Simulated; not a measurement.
Ni₂Ge: single-point calculation

Ni₂Ge (6 atoms in the cell), computed with DFT, PBE, plane waves, PAW, no spin polarisation.

The structure derives from a Materials Project entry. Figures and captions count atoms from 1; the log counts them from 0 in places.

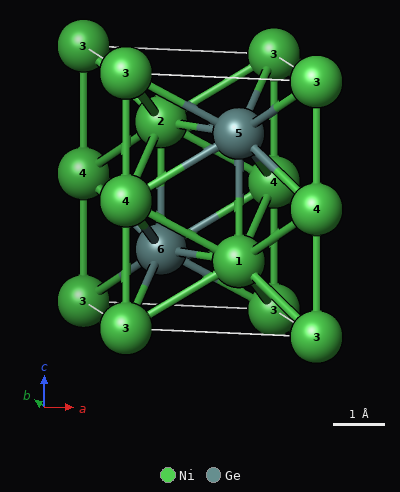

*The structure as given in the input (ball-and-stick view of the cell of the calculation, seen slightly off an axis; atoms are numbered from 1 in the order of the input).*

Near neighbours in the crystal (not all of them lie inside the picture): Ni has 5 Ge at 2.30 to 2.57 Å and 6 Ni at 2.64 Å; Ni has 6 Ge at 2.64 Å and 8 Ni at 2.57 to 2.64 Å; Ge has 11 Ni at 2.30 to 2.64 Å.

## Input
```yaml
crystal:
  lattice:
    - [3.9872666854, 0.0, 0.0]
    - [-1.9936333427, 3.4530742412, 0.0]
    - [0.0, 0.0, 5.1409007743]
  atoms:
    - { symbol: Ni, position: [0.6666666667, 0.3333333333, 0.25] }
    - { symbol: Ni, position: [0.3333333333, 0.6666666667, 0.75] }
    - { symbol: Ni, position: [0.0, 0.0, 0.0] }
    - { symbol: Ni, position: [0.0, 0.0, 0.5] }
    - { symbol: Ge, position: [0.6666666667, 0.3333333333, 0.75] }
    - { symbol: Ge, position: [0.3333333333, 0.6666666667, 0.25] }
basis:
  ecutwfc: 420
kpoints:
  mp_grid: { grid: [12, 12, 8] }
hamiltonian:
  xc: pbe
scf:
  occupations: { method: gaussian, width: 0.1 }
  convergence: { dr2_threshold: 1.0e-08 }
output:
  forces: true
  eigenvalues: true
  stress: true
```

Hardware: 1 thread of Arm Neoverse N1, 16 GiB of memory available, shared host.

Run as:
```bash
dft run input.yaml --threads 1 --pin off --max-ram 2560MiB --backend cpu --events-out ev --progress --plain --runs-dir out
```

## The program's output
```
Warning: output.stress: scf.convergence.dr2_threshold = 1e-8 eV is looser than the 6e-10 eV advised for a printed stress (1e-10 eV for each atom of the cell: 6). What an SCF threshold leaves in a stress goes as its square root, and in the free energy as the threshold itself, and one threshold admits the most on a small cell: of the crystals measured, under no hybrid functional and no lock of the moments, on runs that ended without the residual-converged pass, on stresses that held no estimate of that error, the worst erred by over 100 MPa in a component at 1e-7 eV an atom and by under 5 at 1e-10. Set scf.convergence.dr2_threshold to 6e-10 eV or tighter. The threshold is an SCF's pass mark: one that does not reach it within its budget of iterations ends unconverged, or closes short of it on a stop that the run arms, and scf.convergence.dr2_threshold's page says what that costs each kind of run
Engine: dft, aarch64-unknown-linux-gnu
Pseudopotentials: kind: paw
Pseudopotential: Ni, paw, valence charge 18, recommended cutoff 420 eV (normal), Ni.paw
Pseudopotential: Ge, paw, valence charge 14, recommended cutoff 420 eV (normal), Ge.paw
Functional definition: PBE
  parameter kappa = 0.804
  parameter beta = 0.06672455060314922
  exchange = pbe_x(kappa = kappa, mu = beta*pi^2/3)
  correlation = pbe_c(beta = beta)
Crystal: 6 atoms, lattice volume = 70.782 Å³
Basis set: ecut = 420 eV, 1409 PW (Γ), exchange–correlation on 54×54×72 points (8 copies of the dense FFT grid, shifted against one another)
Bands: 60, of which v1, the nominal top of the filled ones, is band 50 counted from 1 (49 counted from 0)
Symmetry: 24 space group operations
Space group: P63/mmc (ITA 194), of the structure as read, at distance tolerance 4.1e-5 Å
k-points: 95 of 1152
Non-local potential: Ni, projectors of the file, l = 0: 3, l = 1: 2, l = 2: 3, l = 3: 1
Non-local potential: Ge, projectors of the file, l = 0: 2, l = 1: 2, l = 2: 3, l = 3: 1
PAW form: soft (Blöchl's): semilocal exchange-correlation on the pseudo side does not see the compensation charge
PAW one-centre angular grid: Ni, 590 points (default); XC on 64 Gauss nodes
PAW one-centre angular grid: Ge, 590 points (default); XC on 64 Gauss nodes
Initial density: superposition of atomic densities (neutral atoms: chi_scale 0, normalization atom), corrected by the library's trained network
Initial wavefunctions: pseudopotential atomic-orbital guess
Functional: x = pbe(κ = 0.804, μ = 0.2195149727645171), c = pbe(β = 0.06672455060314922)
SCF iter   1: F=—  HF=-31950.456348 eV  |F-HF|=—  |Δ(HF+E_count)|=         —  Δρ=1.21e-2  dr2=7.36e-2  ethr=1.77e-3  ⟨swp⟩=5.5  Hψ=17747  notcnv=0  defer=116
preconditioner: auto → Kerker (q_TF=auto, 2.890 Å⁻¹)  [metal: Δε(μ)=0.005 eV  Ē_g=14.313 eV  σ=0.100 eV  W_gap=0.03  n_scr=22 (ndim 8)  ℏωp=36.4 eV  f_vac=0.000  D(μ)=4.03/eV (n_scr^D=40)]
SCF iter   2: F=—  HF=-31950.453440 eV  |F-HF|=—  |Δ(HF+E_count)|=   2.91e-3  Δρ=4.51e-3  dr2=1.09e-2  ethr=7.36e-5  ⟨swp⟩=1.6  Hψ=6992  notcnv=0  defer=121
SCF iter   3: F=—  HF=-31950.452939 eV  |F-HF|=—  |Δ(HF+E_count)|=   5.01e-4  Δρ=8.75e-4  dr2=5.48e-4  ethr=1.09e-5  ⟨swp⟩=1.7  Hψ=5523  notcnv=0  defer=121
SCF iter   4: F=—  HF=-31950.452935 eV  |F-HF|=—  |Δ(HF+E_count)|=   4.29e-6  Δρ=2.34e-4  dr2=3.04e-5  ethr=5.48e-7  ⟨swp⟩=2.4  Hψ=9568  notcnv=0  defer=121
SCF iter   5: F=—  HF=-31950.452898 eV  |F-HF|=—  |Δ(HF+E_count)|=   3.65e-5  Δρ=1.69e-4  dr2=1.61e-5  ethr=3.04e-8  ⟨swp⟩=2.0  Hψ=8718  notcnv=0  defer=121
SCF iter   6: F=—  HF=-31950.452892 eV  |F-HF|=—  |Δ(HF+E_count)|=   6.09e-6  Δρ=4.54e-5  dr2=1.08e-6  ethr=1.61e-8  ⟨swp⟩=2.1  Hψ=7800  notcnv=0  defer=121
SCF iter   7: F=—  HF=-31950.452894 eV  |F-HF|=—  |Δ(HF+E_count)|=   1.54e-6  Δρ=1.69e-5  dr2=1.83e-7  ethr=1.08e-9  ⟨swp⟩=2.0  Hψ=6383  notcnv=0  defer=121
SCF iter   8: F=—  HF=-31950.452894 eV  |F-HF|=—  |Δ(HF+E_count)|=   9.35e-8  Δρ=5.88e-6  dr2=1.14e-8  ethr=1.83e-10  ⟨swp⟩=2.0  Hψ=8751  notcnv=0  defer=121
SCF iter   9: F=-31950.452894 eV  HF=-31950.452894 eV  |F-HF|=2.58e-10  |Δ(HF+E_count)|=   8.60e-9  Δρ=1.45e-6  dr2=1.10e-9  ethr=1.00e-11  ⟨swp⟩=8.9  Hψ=23976  notcnv=0
SCF 1 converged in 9 iterations: F = -31950.452894 eV  dr2 = 1.10e-9
  greatest PAW one-centre occupation: 1.001 electrons in one spin orbital (limit 2), on the Ni atom at site 3 (counted from 0), in its partial waves of l = 1
```

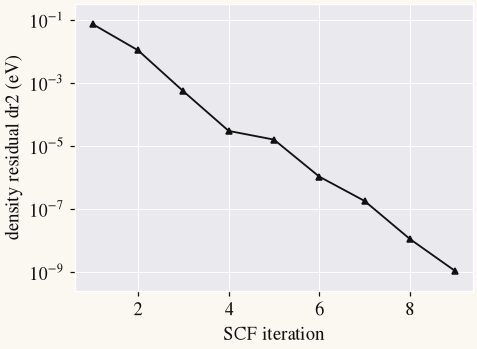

*Convergence of the self-consistent field: density residual dr2 against the SCF iteration.*

The residual falls at every step.

```
SCF converged after 9 iterations
Free energy (F): -31950.452894 eV
Harris-Foulkes:  -31950.452894 eV  (|F-HF|=2.58e-10)
Internal energy: -31950.432348 eV  (E = F + TS)
E sigma→0 (E₀):  -31950.442621 eV
Entropy (-TS):   -0.020546 eV (-3.424 meV/atom)
Fermi energy:    17.679393 eV
--- Per-component energies (eV) ---
  E_band       = -1231.816238
  E_kinetic    = 1366.331449
  E_local      = -18023.669104  (includes V_loc(G=0)·N_el)
  E_nonlocal   = 3400.430125
  E_hartree    = 7680.085702
  E_xc         = -492.763349
  E_vxc        = -570.249941  (∫ρ·V_xc dr)
  E_paw        = -10579.492099  (= ΣΔE_a)
  E_vpaw       = -2764.833348  (= ΣTr[D̂ρ^β])
  E_aug_tail   = 0.002765  (compensation charges beyond the density's cutoff)
  E_ewald      = -15301.357837
  E_smearing   = -0.020546  (= −TS)
  E_closure    = -0.000000  (closes the sum)
  Σ components = -31950.452894   (vs F -31950.452894, Δ=0.00e0)
--- Forces (eV/Å), atoms counted from 1 ---
  atom   1  Ni     0.00000000     0.00000000     0.00000000
  atom   2  Ni     0.00000000     0.00000000     0.00000000
  atom   3  Ni    -0.00000000    -0.00000000     0.00000000
  atom   4  Ni     0.00000000    -0.00000000     0.00000000
  atom   5  Ge     0.00000000     0.00000000     0.00000000
  atom   6  Ge    -0.00000000     0.00000000     0.00000000
  max |Σ_I F_I| component: 3.70e-17 eV/Å
--- Stress (GPa, compression-positive) ---
        4.015805      -0.000000       0.000000
        0.000000       4.015805       0.000000
        0.000000       0.000000       0.001288
  P = ⅓ Tr σ = 2.6776 GPa (26.776 kbar)
--- Band table (eV; the first three rows and the last of 95) ---
  k-point 0: bands = ["-85.6497", "-85.6492", "-85.3857", "-85.3786", "-46.1306", "-46.1306", "-46.1291", "-46.1291", "-45.9640", "-45.9619", "-45.8655", "-45.7877", "-45.7877", "-45.7827", "-45.7827", "-45.7814", "-7.1635", "-7.1559", "-7.1347", "-7.1347", "-7.1065", "-7.1065", "-7.0972", "-7.0972", "-7.0970", "-7.0970", "4.8885", "8.7467", "11.4489", "12.9707", "12.9707", "14.0194", "14.0194", "14.3171", "14.4448", "14.4448", "14.8528", "14.8528", "15.8447", "15.8447", "16.0774", "16.4566", "16.4566", "16.4897", "16.4897", "16.6177", "17.1218", "17.1218", "17.7525", "19.8921", "20.4311", "20.4311", "20.6303", "20.6303", "20.8525", "21.9346", "22.1057", "22.1057", "26.2151", "26.2151"]
  k-point 1: bands = ["-85.6496", "-85.6492", "-85.3855", "-85.3789", "-46.1305", "-46.1305", "-46.1291", "-46.1291", "-45.9639", "-45.9620", "-45.8623", "-45.7875", "-45.7875", "-45.7845", "-45.7829", "-45.7829", "-7.1628", "-7.1558", "-7.1339", "-7.1339", "-7.1087", "-7.1087", "-7.0966", "-7.0966", "-7.0960", "-7.0960", "4.9753", "8.4067", "11.7660", "12.9907", "12.9907", "13.9078", "13.9078", "14.3302", "14.5277", "14.5277", "14.8457", "14.8457", "15.9024", "15.9024", "16.0272", "16.4546", "16.4546", "16.4901", "16.4901", "16.6433", "17.0814", "17.0814", "17.8358", "19.9466", "20.4214", "20.4607", "20.4607", "20.7207", "20.7207", "22.0085", "22.0085", "22.3818", "25.3834", "25.3834"]
  k-point 2: bands = ["-85.6496", "-85.6493", "-85.3847", "-85.3796", "-46.1304", "-46.1304", "-46.1293", "-46.1293", "-45.9638", "-45.9623", "-45.8531", "-45.7936", "-45.7870", "-45.7870", "-45.7835", "-45.7835", "-7.1611", "-7.1557", "-7.1318", "-7.1318", "-7.1134", "-7.1134", "-7.0957", "-7.0957", "-7.0943", "-7.0943", "5.2337", "7.6935", "12.4157", "13.0517", "13.0517", "13.6990", "13.6990", "14.3160", "14.6545", "14.6545", "14.8313", "14.8313", "15.9269", "16.0566", "16.0566", "16.4499", "16.4499", "16.4925", "16.4925", "16.5900", "16.9647", "16.9647", "18.1603", "19.8236", "20.1774", "20.5504", "20.5504", "20.9533", "20.9533", "21.8132", "21.8132", "22.9729", "24.2729", "24.2729"]
  k-point 94: bands = ["-85.6493", "-85.6493", "-85.3823", "-85.3823", "-46.1311", "-46.1311", "-46.1302", "-46.1302", "-45.9648", "-45.9648", "-45.8226", "-45.8226", "-45.7869", "-45.7869", "-45.7819", "-45.7819", "-7.1536", "-7.1536", "-7.1230", "-7.1230", "-7.1189", "-7.1189", "-7.0995", "-7.0995", "-7.0970", "-7.0970", "8.2064", "8.2064", "11.3210", "11.3210", "12.1461", "12.1461", "14.1196", "14.1196", "14.9540", "14.9540", "15.0930", "15.0930", "15.4273", "15.4273", "15.6512", "15.6512", "16.2391", "16.2391", "16.4527", "16.4527", "16.5851", "16.5851", "16.6258", "16.6258", "17.4738", "17.4738", "22.7737", "22.7737", "23.7143", "23.7143", "25.3387", "25.3387", "26.5162", "26.5162"]
```

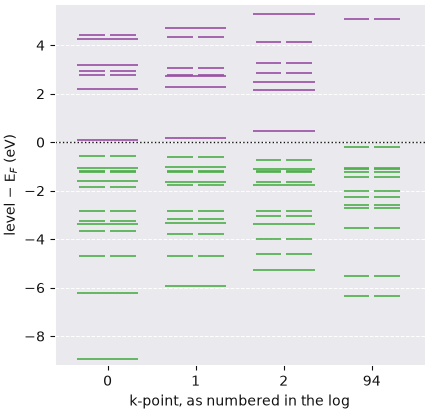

*Kohn–Sham levels near the Fermi level (dotted) at the few k-points that the log prints; levels within 0.02 eV of each other stand side by side.*

The system is metallic on the full mesh.

## Results in brief

- outcome: converged
- space group (tolerance 0.01 Å): P6₃/mmc (194)
- electrons treated: 100
- free energy: −31950.4529 eV
- Fermi energy: 17.679 eV
- gap on the k-point mesh: none (metallic)
- pressure: 2.68 GPa
- largest force (length of the vector): under 0.001 eV/Å
- wall time: 41 s
- peak memory: 0.58 GiB

## Notes

Settings chosen away from the usual ones: scf.convergence.dr2_threshold set to 1e-08. The program warns: the SCF threshold is looser than advised for the printed stress. The run has no spin polarisation, so a magnetic state may lie lower.
